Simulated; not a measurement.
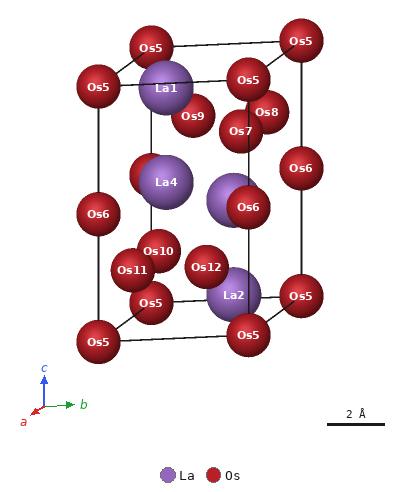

Fig. 1: The structure (spheres-only view of the cell of the calculation, seen slightly off an axis; atoms are numbered from 1 in the order of the input).

Single-point calculation of LaOs2

The run: single-point calculation of LaOs2 (Cmcm, 12 atoms in the cell). Method and program: DFT PBEsol, scalar-relativistic, plane waves, PAW, no spin polarisation.

The structure derives from a Materials Project entry. Figures and captions count atoms from 1; the log counts them from 0 in places.

### Log
```
Engine: dft, aarch64-unknown-linux-gnu
Pseudopotentials: kind: paw
Pseudopotential: La, paw, valence charge 11, recommended cutoff 420 eV (normal), La.paw
Pseudopotential: Os, paw, valence charge 16, recommended cutoff 420 eV (normal), Os.paw
Functional definition: PBEsol
  exchange = pbesol_x
  correlation = pbesol_c
Crystal: 12 atoms, lattice volume = 233.180 Å³
Basis set: ecut = 420 eV, 4477 PW (Γ), exchange–correlation on 72×72×128 points (8 copies of the dense FFT grid, shifted against one another)
Bands: 104, of which v1, the nominal top of the filled ones, is band 86 counted from 1 (85 counted from 0)
Symmetry: 8 space group operations
Space group: Cmcm (ITA 63), of the structure as read, at distance tolerance 6.2e-5 Å
k-points: 14 of 32
Non-local potential: La, projectors of the file, l = 0: 3, l = 1: 2, l = 2: 2, l = 3: 3
Non-local potential: Os, projectors of the file, l = 0: 3, l = 1: 2, l = 2: 2, l = 3: 1
PAW form: soft (Blöchl's): semilocal exchange-correlation on the pseudo side does not see the compensation charge
PAW frozen core: La, regenerated for the run's functional, and the local potential with it (the file was generated under x = pbe(κ = 0.804, μ = 0.2195149727645171), c = pbe(β = 0.06672455060314922))
PAW frozen core: Os, regenerated for the run's functional, and the local potential with it (the file was generated under x = pbe(κ = 0.804, μ = 0.2195149727645171), c = pbe(β = 0.06672455060314922))
PAW one-centre angular grid: La, 590 points (default); XC on 64 Gauss nodes
PAW one-centre angular grid: Os, 590 points (default); XC on 64 Gauss nodes
Initial density: superposition of atomic densities (neutral atoms: chi_scale 0, normalization atom), corrected by the library's trained network
Initial wavefunctions: pseudopotential atomic-orbital guess
Functional: x = pbesol(κ = 0.804, μ = 0.12345679012345678), c = pbesol(β = 0.046)
SCF iter   1: F=—  HF=-114653.528021 eV  |F-HF|=—  |Δ(HF+E_count)|=         —  Δρ=1.02e-2  dr2=4.56e-1  ethr=1.77e-3  ⟨swp⟩=6.7  Hψ=6077  notcnv=0
preconditioner: auto → Kerker (q_TF=auto, 2.593 Å⁻¹)  [metal: Δε(μ)=0.026 eV  Ē_g=7.412 eV  σ=0.100 eV  W_gap=0.15  n_scr=66 (ndim 8)  ℏωp=24.3 eV  f_vac=0.000  D(μ)=15.45/eV (n_scr^D=148)]
SCF iter   2: F=—  HF=-114653.483086 eV  |F-HF|=—  |Δ(HF+E_count)|=   4.49e-2  Δρ=4.88e-3  dr2=1.10e-1  ethr=2.65e-4  ⟨swp⟩=1.9  Hψ=1764  notcnv=0
SCF iter   3: F=—  HF=-114653.471057 eV  |F-HF|=—  |Δ(HF+E_count)|=   1.20e-2  Δρ=8.17e-4  dr2=1.35e-3  ethr=6.42e-5  ⟨swp⟩=2.0  Hψ=1888  notcnv=0
SCF iter   4: F=—  HF=-114653.470805 eV  |F-HF|=—  |Δ(HF+E_count)|=   2.52e-4  Δρ=3.82e-4  dr2=6.74e-4  ethr=7.82e-7  ⟨swp⟩=2.0  Hψ=2547  notcnv=0
SCF iter   5: F=—  HF=-114653.470703 eV  |F-HF|=—  |Δ(HF+E_count)|=   1.02e-4  Δρ=8.09e-5  dr2=3.94e-5  ethr=3.92e-7  ⟨swp⟩=2.1  Hψ=1630  notcnv=0
SCF iter   6: F=—  HF=-114653.471078 eV  |F-HF|=—  |Δ(HF+E_count)|=   3.76e-4  Δρ=1.45e-5  dr2=9.59e-7  ethr=2.29e-8  ⟨swp⟩=2.1  Hψ=2401  notcnv=0  defer=2
SCF iter   7: F=-114653.471078 eV  HF=-114653.471078 eV  |F-HF|=3.04e-8  |Δ(HF+E_count)|=   2.61e-7  Δρ=3.61e-6  dr2=5.57e-8  ethr=5.81e-11  ⟨swp⟩=14.1  Hψ=7609  notcnv=0
SCF 1 converged in 7 iterations: F = -114653.471078 eV  dr2 = 5.57e-8
  greatest PAW one-centre occupation: 1.000 electrons in one spin orbital (limit 2), on the Os atom at site 10 (counted from 0), in its partial waves of l = 0
```

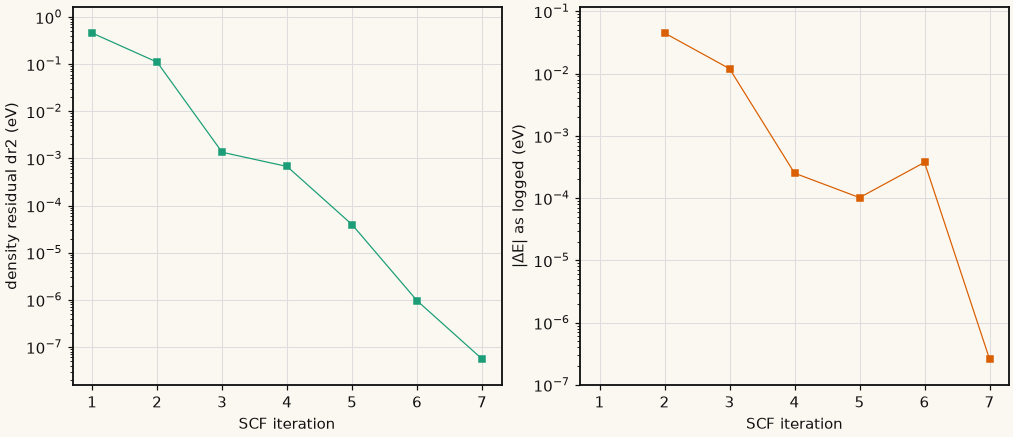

Fig. 2: Convergence of the self-consistent field: density residual dr2 and size of the energy change against the SCF iteration. The residual falls at every step.

```
SCF converged after 7 iterations
Free energy (F): -114653.471078 eV
Harris-Foulkes:  -114653.471078 eV  (|F-HF|=3.04e-8)
Internal energy: -114653.389297 eV  (E = F + TS)
E sigma→0 (E₀):  -114653.430187 eV
Entropy (-TS):   -0.081781 eV (-6.815 meV/atom)
Fermi energy:    18.838855 eV
--- Per-component energies (eV) ---
  E_band       = -1121.022023
  E_kinetic    = 5266.655133
  E_local      = -10979.300340  (includes V_loc(G=0)·N_el)
  E_nonlocal   = 403.652401
  E_hartree    = 4499.894226
  E_xc         = -2672.146876
  E_vxc        = -2855.003913  (∫ρ·V_xc dr)
  E_paw        = -92355.178295  (= ΣΔE_a)
  E_vpaw       = -1956.809358  (= ΣTr[D̂ρ^β])
  E_aug_tail   = -0.000599  (compensation charges beyond the density's cutoff)
  E_ewald      = -18819.626449
  E_core_change = 2.661502  (= ΣΔE_core)
  E_smearing   = -0.081781  (= −TS)
  E_closure    = 0.000000  (closes the sum)
  Σ components = -114653.471078   (vs F -114653.471078, Δ=0.00e0)
--- Forces (eV/Å), atoms counted from 1 ---
  atom   1  La     0.00000000     0.00020276     0.05246074
  atom   2  La     0.00000000    -0.00020276    -0.05246074
  atom   3  La     0.00000000    -0.00020276     0.05246074
  atom   4  La     0.00000000     0.00020276    -0.05246074
  atom   5  Os     0.00000000     0.00000000    -0.00000000
  atom   6  Os     0.00000000     0.00000000     0.00000000
  atom   7  Os    -0.09866642     0.05458314     0.00000000
  atom   8  Os     0.00000000    -0.10996789     0.00000000
  atom   9  Os     0.09866642     0.05458314     0.00000000
  atom  10  Os     0.09866642    -0.05458314     0.00000000
  atom  11  Os     0.00000000     0.10996789     0.00000000
  atom  12  Os    -0.09866642    -0.05458314     0.00000000
  max |Σ_I F_I| component: 2.78e-17 eV/Å
--- Stress (GPa, compression-positive) ---
       -6.407064       0.000000       0.000000
        0.000000      -6.434034       0.000000
        0.000000       0.000000      -7.516852
  P = ⅓ Tr σ = -6.7860 GPa (-67.860 kbar)
--- Band table (eV; the first three rows and the last of 14) ---
  k-point 0: bands = ["-67.0046", "-67.0040", "-66.9492", "-66.9492", "-66.9415", "-66.9415", "-66.5800", "-66.5793", "-27.0356", "-27.0065", "-26.5338", "-26.5295", "-26.5253", "-26.5208", "-26.5067", "-26.3804", "-26.3155", "-26.3094", "-26.2830", "-26.2768", "-26.1239", "-26.1069", "-26.1053", "-26.1033", "-26.1020", "-26.0378", "-26.0378", "-26.0236", "-25.8925", "-25.8923", "-25.8670", "-25.8665", "-12.8931", "-12.8029", "-12.5199", "-12.4306", "2.7628", "2.7699", "2.8024", "2.8100", "2.8857", "2.9281", "3.7378", "3.7558", "3.8174", "3.8210", "3.8918", "3.8950", "10.9170", "11.9564", "13.2372", "13.7892", "13.8224", "13.8339", "14.1609", "14.1761", "14.5872", "15.0465", "15.3886", "15.4517", "15.4617", "15.5169", "15.5221", "15.5491", "15.8864", "15.9325", "15.9482", "16.2636", "16.2768", "17.2404", "17.2526", "17.4635", "17.9754", "17.9783", "18.2660", "18.4895", "18.4969", "18.6087", "18.6233", "18.7843", "18.7894", "18.8125", "18.9053", "18.9260", "18.9719", "18.9934", "19.1861", "19.4632", "19.4721", "19.5169", "19.5287", "19.5815", "19.5918", "19.8260", "19.8276", "19.8990", "20.7569", "20.7646", "21.5800", "21.5847", "21.6368", "21.6473", "21.6858", "21.6996"]
  k-point 1: bands = ["-67.0043", "-67.0043", "-66.9492", "-66.9492", "-66.9415", "-66.9415", "-66.5796", "-66.5796", "-27.0219", "-27.0219", "-26.5318", "-26.5318", "-26.5232", "-26.5232", "-26.4503", "-26.4503", "-26.2998", "-26.2998", "-26.2936", "-26.2936", "-26.1049", "-26.1049", "-26.1034", "-26.1034", "-26.0661", "-26.0661", "-26.0378", "-26.0378", "-25.8794", "-25.8794", "-25.8791", "-25.8791", "-12.8532", "-12.8532", "-12.4701", "-12.4701", "2.7821", "2.7821", "2.7895", "2.7895", "2.9253", "2.9253", "3.7210", "3.7210", "3.8548", "3.8548", "3.8583", "3.8583", "11.4087", "11.4087", "13.7258", "13.7258", "13.9558", "13.9558", "13.9683", "13.9683", "14.2196", "14.2196", "15.4602", "15.4602", "15.4698", "15.4698", "15.6618", "15.6618", "16.3805", "16.3805", "16.3968", "16.3968", "17.3899", "17.3899", "17.3972", "17.3972", "17.4126", "17.4126", "17.8051", "17.8051", "18.1671", "18.1671", "18.1676", "18.1676", "18.8835", "18.8835", "18.9064", "18.9064", "18.9273", "18.9273", "19.2382", "19.2382", "19.2463", "19.2463", "19.8259", "19.8259", "20.3793", "20.3793", "20.3899", "20.3899", "21.3468", "21.3468", "21.3525", "21.3525", "21.7537", "21.7537", "21.8158", "21.8158"]
  k-point 2: bands = ["-66.9981", "-66.9976", "-66.9520", "-66.9519", "-66.9453", "-66.9453", "-66.5800", "-66.5793", "-26.9509", "-26.9240", "-26.5352", "-26.5309", "-26.4921", "-26.4686", "-26.4641", "-26.3742", "-26.3194", "-26.3133", "-26.2987", "-26.2812", "-26.2172", "-26.1949", "-26.1419", "-26.1384", "-26.0968", "-26.0643", "-26.0636", "-26.0155", "-25.8945", "-25.8917", "-25.8685", "-25.8668", "-12.8419", "-12.7562", "-12.5657", "-12.4808", "2.5765", "2.7001", "2.7700", "2.8640", "2.8735", "3.1825", "3.4680", "3.7342", "3.8249", "3.8744", "3.9627", "4.0616", "11.5760", "12.4683", "13.4660", "13.7389", "14.2050", "14.2968", "14.4701", "14.7905", "14.8117", "15.0043", "15.2789", "15.3222", "15.5631", "15.5886", "15.5951", "15.6378", "16.0058", "16.1690", "16.2389", "16.5700", "16.6230", "16.7080", "16.7670", "16.8545", "17.4095", "17.5706", "17.6090", "17.7646", "17.8737", "17.9283", "17.9500", "18.0248", "18.1340", "18.3204", "18.5114", "18.5555", "18.8279", "19.0647", "19.2941", "19.3682", "19.4255", "19.5556", "19.7967", "19.8205", "19.8598", "20.0436", "20.1248", "20.4248", "20.8117", "21.0472", "21.1051", "21.2793", "21.5838", "21.6334", "21.6455", "21.7111"]
  k-point 13: bands = ["-66.9826", "-66.9826", "-66.9710", "-66.9710", "-66.9415", "-66.9415", "-66.5796", "-66.5796", "-26.8120", "-26.8120", "-26.5599", "-26.5599", "-26.4064", "-26.4064", "-26.3660", "-26.3660", "-26.3484", "-26.3484", "-26.3068", "-26.3068", "-26.2939", "-26.2939", "-26.2472", "-26.2472", "-26.0681", "-26.0681", "-26.0458", "-26.0458", "-25.8829", "-25.8829", "-25.8784", "-25.8784", "-12.7306", "-12.7306", "-12.5907", "-12.5907", "2.6565", "2.6565", "2.6918", "2.6918", "2.9837", "2.9837", "3.6312", "3.6312", "3.9770", "3.9770", "4.0259", "4.0259", "12.7077", "12.7077", "13.9561", "13.9561", "14.7334", "14.7334", "15.0937", "15.0937", "15.1683", "15.1683", "15.6147", "15.6147", "15.8581", "15.8581", "15.9056", "15.9056", "16.0930", "16.0930", "16.1649", "16.1649", "16.2530", "16.2530", "16.5206", "16.5206", "16.5632", "16.5632", "16.7380", "16.7380", "17.1531", "17.1531", "17.5381", "17.5381", "18.1045", "18.1045", "18.2897", "18.2897", "18.6168", "18.6168", "18.8721", "18.8721", "19.2642", "19.2642", "19.9246", "19.9246", "20.2105", "20.2105", "20.5484", "20.5484", "20.8041", "20.8041", "21.3892", "21.3892", "21.5491", "21.5491", "21.8059", "21.8059"]
```

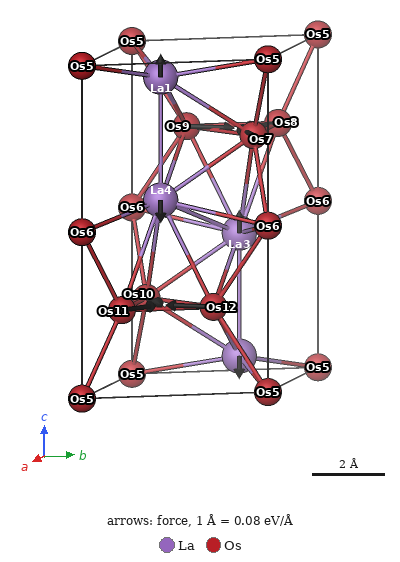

Fig. 3: Forces on the atoms as black arrows (ball-and-stick view of the cell of the calculation, seen slightly off an axis; atoms are numbered from 1 in the order of the input). The largest act on Os7, Os8, Os9, Os10, Os11, Os12 (0.11 eV/Å); all 4 La atoms (0.05 eV/Å). The geometry is not a stationary point of this energy.

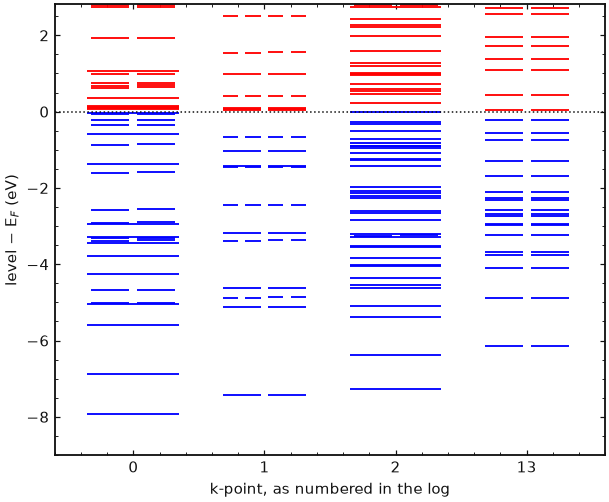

Fig. 4: Kohn–Sham levels near the Fermi level (dotted) at the few k-points that the log prints; levels within 0.02 eV of each other stand side by side. The system is metallic on the full mesh.

This output came from the following input.

### Input
```yaml
crystal:
  lattice:
    - [2.68518774, -4.63995184, 0.0]
    - [2.68518774, 4.63995184, 0.0]
    - [0.0, 0.0, 9.35777171]
  atoms:
    - { symbol: La, position: [0.66661009, 0.33338991, 0.93487833] }
    - { symbol: La, position: [0.33338991, 0.66661009, 0.06512167] }
    - { symbol: La, position: [0.33338991, 0.66661009, 0.43487833] }
    - { symbol: La, position: [0.66661009, 0.33338991, 0.56512167] }
    - { symbol: Os, position: [0.0, 0.0, 0.0] }
    - { symbol: Os, position: [0.0, 0.0, 0.5] }
    - { symbol: Os, position: [0.66158901, 0.83095071, 0.75] }
    - { symbol: Os, position: [0.16915357, 0.83084643, 0.75] }
    - { symbol: Os, position: [0.16904929, 0.33841099, 0.75] }
    - { symbol: Os, position: [0.33841099, 0.16904929, 0.25] }
    - { symbol: Os, position: [0.83084643, 0.16915357, 0.25] }
    - { symbol: Os, position: [0.83095071, 0.66158901, 0.25] }
basis:
  ecutwfc: 420
kpoints:
  mp_grid: { grid: [4, 4, 2] }
hamiltonian:
  xc: pbesol
scf:
  occupations: { method: gaussian, width: 0.1 }
output:
  forces: true
  stress: true
  eigenvalues: true
```

Command:
```bash
dft run input.yaml --threads 8 --pin off --max-ram 14336MiB --backend cpu --events-out ev --progress --plain --runs-dir out
```

### Summary

```tsv
quantity	value
outcome	converged
space group (tolerance 0.01 Å)	Cmcm (63)
electrons treated	172
free energy	−114653.4711 eV
Fermi energy	18.839 eV
gap on the k-point mesh	none (metallic)
pressure	−6.79 GPa
largest force (length of the vector)	0.113 eV/Å
hardware	8 threads of Arm Neoverse V1, 24 GiB of memory available, shared host
wall time	2.8 s (CPU time 20 s)
peak memory	1.4 GiB
```

### Remarks

Spin–orbit coupling is left out, which matters for Os. The cell is under a tension of 6.8 GPa at this level, so it is not at its equilibrium volume.
